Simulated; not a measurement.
**Molecular dynamics of C2H5ClO2Si (part 1 of 2)**

- system: C2H5ClO2Si
- method: RKS r2SCAN-d4/def2-SVP

The geometry comes from this level: PBE0-D4/def2-TZVP. Figures and captions count atoms from 1; the log counts them from 0 in places.

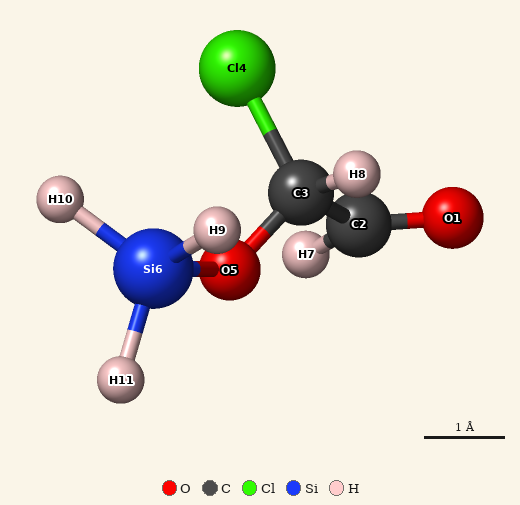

**Figure 1.** The input geometry (ball-and-stick view, seen at a tilt; atoms are numbered from 1 in the order of the input). Bond lengths as drawn: C–C 1.52 Å, C–Cl 1.81 Å, C–H 1.09 to 1.11 Å, C–O 1.19 to 1.36 Å, H–Si 1.48 to 1.49 Å and O–Si 1.67 Å.

## The input
```yaml
crystal:
  periodic: [false, false, false]
  atoms:
    - {symbol: O, position_ang: [0.147206, -3.056210, -0.137051]}
    - {symbol: C, position_ang: [-0.428625, -2.026377, -0.321461]}
    - {symbol: C, position_ang: [0.270971, -0.680547, -0.349086]}
    - {symbol: Cl, position_ang: [0.313343, -0.218601, -2.101077]}
    - {symbol: O, position_ang: [-0.442714, 0.209731, 0.399581]}
    - {symbol: Si, position_ang: [0.012710, 1.788029, 0.690758]}
    - {symbol: H, position_ang: [-1.522543, -1.959685, -0.486020]}
    - {symbol: H, position_ang: [1.316223, -0.776361, -0.045282]}
    - {symbol: H, position_ang: [1.476693, 1.822245, 0.941347]}
    - {symbol: H, position_ang: [-0.325969, 2.653375, -0.462224]}
    - {symbol: H, position_ang: [-0.751996, 2.187403, 1.891014]}
basis:
  gaussian: {orbitals: def2-SVP}
hamiltonian: {xc: {name: r2SCAN}, dispersion: d4}
md: {timestep: 1 fs, n_steps: 20, ensemble: nvt_langevin, temperature: 300, initial_velocities: maxwell_boltzmann, friction: 0.01, seed: 253}
```

Run on 4 threads of Arm Neoverse V1, 23 GiB of memory available, shared host.

Launch command:
```bash
dft run in.yaml --threads 4 --pin off --events-out ev --progress --plain --max-ram 10444MiB
```

## The program's output
```
Functional definition: r2SCAN
  name "r2SCAN"
  cite "Furness, Kaplan, Ning, Perdew & Sun, J. Phys. Chem. Lett. 11, 8208 (2020) doi:10.1021/acs.jpclett.0c02405"
  cite "Furness, Kaplan, Ning, Perdew & Sun, J. Phys. Chem. Lett. 11, 9248 (2020) doi:10.1021/acs.jpclett.0c03077"
  parent r2scan
  parameter k0 = 0.174
  parameter k1 = 0.065
  parameter a1 = 4.9479
  exchange = r2scan_x(k0 = k0, k1 = k1, a1 = a1)
  correlation = r2scan_c
1283 factors; their error is unknown
mean field evaluation 1: about -26628.2424 eV, gradient 5.4e1 eV
mean field evaluation 2: about -26610.6016 eV, gradient 1.1e2 eV
mean field evaluation 4: about -26633.7144 eV, gradient 1.0e1 eV
mean field evaluation 8: about -26633.9324 eV, gradient 2.7e-1 eV
mean field evaluation 16: about -26633.8514 eV, gradient 2.0e-4 eV
mean field -26633.85140870 eV, -978.7759861969 hartree, gradient 7.3e-6 eV, S^2 0.000000; 0 other end points of the search recorded, 0 dependent functions left out
the calculation of the forces begins
reference -26633.85141802 eV, -978.7759865393 hartree; 32, 32 occupied and 85, 85 virtual orbitals, 1283 factors
md step     0: t =     0.00 fs  T =   272.7 K  F+E_penalty+E_count = -26633.91965311 eV  E_kin = 0.387780 eV  (30 SCF iters)
these checks for a lower state are left out or cut short: starts, cluster_reference, orbital_swaps, neighbouring_geometries, increment
1283 factors; their error is unknown
mean field -26633.84259464 eV, -978.7756622861 hartree, gradient 2.4e-5 eV, S^2 0.000000; 0 other end points of the search recorded, 0 dependent functions left out
[... from here on the field's lines of each further geometry are left out, up to the last ...]
md step     1: t =     1.00 fs  T =   250.4 K  F+E_penalty+E_count = -26633.91082438 eV  E_kin = 0.356042 eV  (33 SCF iters, 3 dispersion substeps)
md step     2: t =     2.00 fs  T =   246.5 K  F+E_penalty+E_count = -26633.88495391 eV  E_kin = 0.350423 eV  (33 SCF iters, 3 dispersion substeps)
md step     3: t =     3.00 fs  T =   206.0 K  F+E_penalty+E_count = -26633.85121368 eV  E_kin = 0.292962 eV  (34 SCF iters, 3 dispersion substeps)
md step     4: t =     4.00 fs  T =   171.6 K  F+E_penalty+E_count = -26633.81514905 eV  E_kin = 0.244047 eV  (33 SCF iters, 3 dispersion substeps)
md step     5: t =     5.00 fs  T =   144.3 K  F+E_penalty+E_count = -26633.78413094 eV  E_kin = 0.205149 eV  (33 SCF iters, 3 dispersion substeps)
md step     6: t =     6.00 fs  T =   144.2 K  F+E_penalty+E_count = -26633.76991200 eV  E_kin = 0.204999 eV  (33 SCF iters, 3 dispersion substeps)
md step     7: t =     7.00 fs  T =   147.8 K  F+E_penalty+E_count = -26633.77006787 eV  E_kin = 0.210193 eV  (33 SCF iters, 3 dispersion substeps)
md step     8: t =     8.00 fs  T =   165.7 K  F+E_penalty+E_count = -26633.77587640 eV  E_kin = 0.235533 eV  (33 SCF iters, 3 dispersion substeps)
md step     9: t =     9.00 fs  T =   184.9 K  F+E_penalty+E_count = -26633.78060538 eV  E_kin = 0.262891 eV  (33 SCF iters, 3 dispersion substeps)
md step    10: t =    10.00 fs  T =   174.7 K  F+E_penalty+E_count = -26633.77870566 eV  E_kin = 0.248334 eV  (32 SCF iters, 3 dispersion substeps)
md step    11: t =    11.00 fs  T =   173.1 K  F+E_penalty+E_count = -26633.76998400 eV  E_kin = 0.246151 eV  (32 SCF iters, 3 dispersion substeps)
md step    12: t =    12.00 fs  T =   162.7 K  F+E_penalty+E_count = -26633.75455614 eV  E_kin = 0.231273 eV  (33 SCF iters, 3 dispersion substeps)
md step    13: t =    13.00 fs  T =   171.9 K  F+E_penalty+E_count = -26633.74359964 eV  E_kin = 0.244443 eV  (33 SCF iters, 3 dispersion substeps)
md step    14: t =    14.00 fs  T =   186.0 K  F+E_penalty+E_count = -26633.74925015 eV  E_kin = 0.264404 eV  (33 SCF iters, 3 dispersion substeps)
md step    15: t =    15.00 fs  T =   190.0 K  F+E_penalty+E_count = -26633.76858166 eV  E_kin = 0.270104 eV  (33 SCF iters, 3 dispersion substeps)
md step    16: t =    16.00 fs  T =   203.4 K  F+E_penalty+E_count = -26633.79529031 eV  E_kin = 0.289242 eV  (34 SCF iters, 3 dispersion substeps)
md step    17: t =    17.00 fs  T =   222.1 K  F+E_penalty+E_count = -26633.81102050 eV  E_kin = 0.315787 eV  (32 SCF iters, 3 dispersion substeps)
md step    18: t =    18.00 fs  T =   224.6 K  F+E_penalty+E_count = -26633.80201437 eV  E_kin = 0.319406 eV  (31 SCF iters, 3 dispersion substeps)
md step    19: t =    19.00 fs  T =   205.8 K  F+E_penalty+E_count = -26633.77041619 eV  E_kin = 0.292682 eV  (33 SCF iters, 3 dispersion substeps)
the calculation of the forces begins
reference -26633.66936627 eV, -978.7692962609 hartree; 32, 32 occupied and 85, 85 virtual orbitals, 1283 factors
1283 factors; their error is unknown
mean field evaluation 192: about -26633.6693 eV, gradient 6.4e-2 eV
mean field -26633.66935696 eV, -978.7692959187 hartree, gradient 2.5e-5 eV, S^2 0.000000; 1 other end points of the search recorded, 0 dependent functions left out
the calculation of the forces begins
reference -26633.66936627 eV, -978.7692962609 hartree; 32, 32 occupied and 85, 85 virtual orbitals, 1283 factors
md step    20: t =    20.00 fs  T =   173.8 K  F+E_penalty+E_count = -26633.73726162 eV  E_kin = 0.247151 eV  (32 SCF iters, 3 dispersion substeps)
```

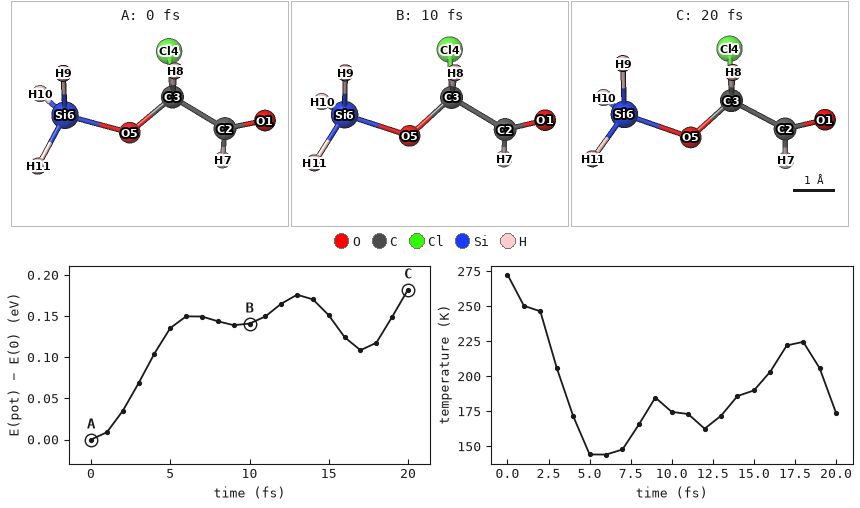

**Figure 2.** Frames of the molecular dynamics (ball-and-stick, seen at a tilt) above the curves, on which the letters mark them. The trajectory kept here has 21 frames over 20 fs. The temperature starts at 273 K, ranges from 144 to 273 K and averages 190 K over the second half. The potential energy ends 0.182 eV above its first value. After an unweighted best fit of the last frame on the first, the root-mean-square displacement is 0.14 Å, and H11 has moved furthest (0.23 Å).

```
Total energy: -26633.73727093 eV, -978.7717917112 hartree
Atom 0 at     0.156766    -3.045938    -0.133036 Å, force    -1.024054     1.563877    -0.383678 eV/Å
Atom 1 at    -0.473402    -2.012641    -0.331717 Å, force     0.541822    -1.848477     0.365400 eV/Å
Atom 2 at     0.193181    -0.659556    -0.272217 Å, force    -0.805039    -0.261551    -0.705252 eV/Å
Atom 3 at     0.314690    -0.193983    -2.146860 Å, force    -0.383911     0.132049     0.686706 eV/Å
Atom 4 at    -0.504354     0.169473     0.534141 Å, force     0.218935     1.091303    -0.235931 eV/Å
Atom 5 at     0.030844     1.811218     0.710973 Å, force     0.175210    -0.009623    -0.273411 eV/Å
Atom 6 at    -1.597450    -2.004197    -0.530137 Å, force     0.665066     0.148684     0.056233 eV/Å
Atom 7 at     1.237399    -0.711010    -0.054281 Å, force     1.166609    -0.283634     0.382609 eV/Å
Atom 8 at     1.540620     1.901181     0.648412 Å, force    -0.359839    -0.278067     0.111777 eV/Å
Atom 9 at    -0.475403     2.583886    -0.469718 Å, force    -0.123563    -0.054961     0.342977 eV/Å
Atom 10 at    -0.444439     2.306329     2.045549 Å, force    -0.071235    -0.199600    -0.347429 eV/Å
Dipole moment:    -0.075609     0.585112     0.325636 e Å
```

## Trajectory as extended XYZ (Å, eV, eV/Å), 21 frames, from step=0 to step=20
```
11
Properties=species:S:1:pos:R:3:forces:R:3 step=0 time_fs=0.0 energy=-26633.91965 temperature=272.7
O     0.1472   -3.0562   -0.1371    0.3515  -0.6187   0.1014
C    -0.4286   -2.0264   -0.3215    0.0552   0.2786   0.0132
C     0.2710   -0.6805   -0.3491   -0.2787  -0.0550   0.2059
Cl    0.3133   -0.2186   -2.1011    0.0176   0.1461  -0.4831
O    -0.4427    0.2097    0.3996   -0.2597  -0.5425  -0.0136
Si    0.0127    1.7880    0.6908    0.0984   0.5794   0.1168
H    -1.5225   -1.9597   -0.4860   -0.4277   0.1168  -0.0869
H     1.3162   -0.7764   -0.0453    0.3815  -0.0727   0.1195
H     1.4767    1.8222    0.9413    0.1383   0.0108   0.0265
H    -0.3260    2.6534   -0.4622   -0.0325   0.0958  -0.0904
H    -0.7520    2.1874    1.8910   -0.0440   0.0613   0.0907
11
Properties=species:S:1:pos:R:3:forces:R:3 step=1 time_fs=1.0 energy=-26633.91082 temperature=250.4
O     0.1503   -3.0587   -0.1394   -0.0546   0.1193   0.0155
C    -0.4339   -2.0210   -0.3200    0.8366  -0.5260   0.0717
C     0.2694   -0.6787   -0.3536   -0.0767   0.0538   0.5374
Cl    0.3139   -0.2185   -2.1047   -0.0275   0.1764  -0.4273
O    -0.4446    0.2099    0.4121   -0.1591  -0.7437  -0.2607
Si    0.0144    1.7869    0.6915    0.1217   0.6156   0.3626
H    -1.5169   -1.9688   -0.4921   -0.7204   0.1799  -0.0992
H     1.3256   -0.7678   -0.0461    0.0105  -0.0927   0.0100
H     1.4875    1.8015    0.9468   -0.0302   0.0742  -0.0569
H    -0.3625    2.6432   -0.4528    0.0509   0.1387  -0.1494
H    -0.7478    2.2006    1.8985    0.0489   0.0045  -0.0035
11
Properties=species:S:1:pos:R:3:forces:R:3 step=2 time_fs=2.0 energy=-26633.88495 temperature=246.5
O     0.1540   -3.0615   -0.1412   -0.4436   0.8273  -0.0650
C    -0.4379   -2.0158   -0.3186    1.2146  -1.2800   0.0771
C     0.2671   -0.6767   -0.3573    0.0867   0.1457   0.8120
Cl    0.3138   -0.2184   -2.1081   -0.0727   0.2048  -0.3718
O    -0.4467    0.2098    0.4249   -0.0609  -0.9002  -0.4881
Si    0.0163    1.7863    0.6923    0.1146   0.6672   0.5795
H    -1.5210   -1.9766   -0.4996   -0.6512   0.2166  -0.0600
H     1.3330   -0.7614   -0.0486   -0.2861  -0.1049  -0.0670
H     1.4977    1.7817    0.9550   -0.1867   0.1364  -0.1420
H    -0.3977    2.6370   -0.4440    0.1432   0.1420  -0.1666
H    -0.7438    2.2134    1.9070    0.1422  -0.0548  -0.1081
11
Properties=species:S:1:pos:R:3:forces:R:3 step=3 time_fs=3.0 energy=-26633.85121 temperature=206.0
O     0.1576   -3.0646   -0.1425   -0.7573   1.4060  -0.1226
C    -0.4403   -2.0122   -0.3172    1.2411  -1.8664   0.0147
C     0.2648   -0.6745   -0.3602    0.1615   0.2047   1.0160
Cl    0.3137   -0.2182   -2.1122   -0.1149   0.2245  -0.3001
O    -0.4495    0.2093    0.4370    0.0451  -1.0100  -0.6932
Si    0.0183    1.7864    0.6933    0.1000   0.7107   0.6833
H    -1.5313   -1.9828   -0.5091   -0.3259   0.2347   0.0226
H     1.3374   -0.7573   -0.0527   -0.4742  -0.1026  -0.1058
H     1.5076    1.7632    0.9607   -0.3232   0.1950  -0.2179
H    -0.4307    2.6346   -0.4380    0.2447   0.0985  -0.1216
H    -0.7362    2.2237    1.9154    0.2032  -0.0951  -0.1754
11
Properties=species:S:1:pos:R:3:forces:R:3 step=4 time_fs=4.0 energy=-26633.81515 temperature=171.6
O     0.1608   -3.0674   -0.1437   -0.9922   1.8277  -0.1551
C    -0.4416   -2.0101   -0.3154    1.0707  -2.2567  -0.0990
C     0.2632   -0.6723   -0.3622    0.1043   0.2232   1.1546
Cl    0.3136   -0.2178   -2.1163   -0.1465   0.2351  -0.2139
O    -0.4527    0.2083    0.4483    0.1574  -1.0639  -0.8674
Si    0.0202    1.7872    0.6946    0.0838   0.7192   0.6666
H    -1.5449   -1.9862   -0.5188    0.1080   0.2357   0.1285
H     1.3375   -0.7561   -0.0554   -0.5231  -0.0883  -0.1154
H     1.5168    1.7478    0.9616   -0.4384   0.2464  -0.2740
H    -0.4602    2.6339   -0.4350    0.3470   0.0298  -0.0382
H    -0.7275    2.2308    1.9209    0.2291  -0.1083  -0.1867
11
Properties=species:S:1:pos:R:3:forces:R:3 step=5 time_fs=5.0 energy=-26633.78413 temperature=144.3
O     0.1635   -3.0697   -0.1448   -1.1639   2.1009  -0.1688
C    -0.4429   -2.0098   -0.3136    0.9205  -2.4497  -0.2198
C     0.2621   -0.6701   -0.3631   -0.1299   0.1927   1.2133
Cl    0.3137   -0.2175   -2.1203   -0.1706   0.2409  -0.1218
O    -0.4554    0.2067    0.4591    0.2685  -1.0742  -1.0076
Si    0.0220    1.7884    0.6962    0.0116   0.6907   0.5838
H    -1.5569   -1.9867   -0.5274    0.4563   0.2162   0.2224
H     1.3316   -0.7574   -0.0584   -0.3845  -0.0711  -0.0787
H     1.5210    1.7391    0.9596   -0.4686   0.2811  -0.3037
H    -0.4855    2.6310   -0.4338    0.4330  -0.0261   0.0367
H    -0.7190    2.2358    1.9235    0.2276  -0.1015  -0.1557
11
Properties=species:S:1:pos:R:3:forces:R:3 step=6 time_fs=6.0 energy=-26633.76991 temperature=144.2
O     0.1653   -3.0704   -0.1452   -1.1927   2.1121  -0.1461
C    -0.4434   -2.0120   -0.3115    0.7447  -2.3373  -0.3548
C     0.2611   -0.6679   -0.3632   -0.5001   0.1232   1.2069
Cl    0.3138   -0.2174   -2.1245   -0.1899   0.2415  -0.0210
O    -0.4577    0.2046    0.4694    0.3663  -1.0518  -1.1192
Si    0.0239    1.7897    0.6981   -0.1242   0.6116   0.4642
H    -1.5646   -1.9860   -0.5343    0.6755   0.1815   0.2932
H     1.3203   -0.7602   -0.0611   -0.0797  -0.0550  -0.0068
H     1.5179    1.7371    0.9553   -0.3758   0.2960  -0.3089
H    -0.5055    2.6247   -0.4326    0.4870  -0.0472   0.0770
H    -0.7070    2.2389    1.9250    0.1888  -0.0747  -0.0844
```

The run behind this (11 atoms in its input) took 56 s of wall time on 4 threads of Arm Neoverse V1. The machine was shared, so the time is rough. The program was a development build.
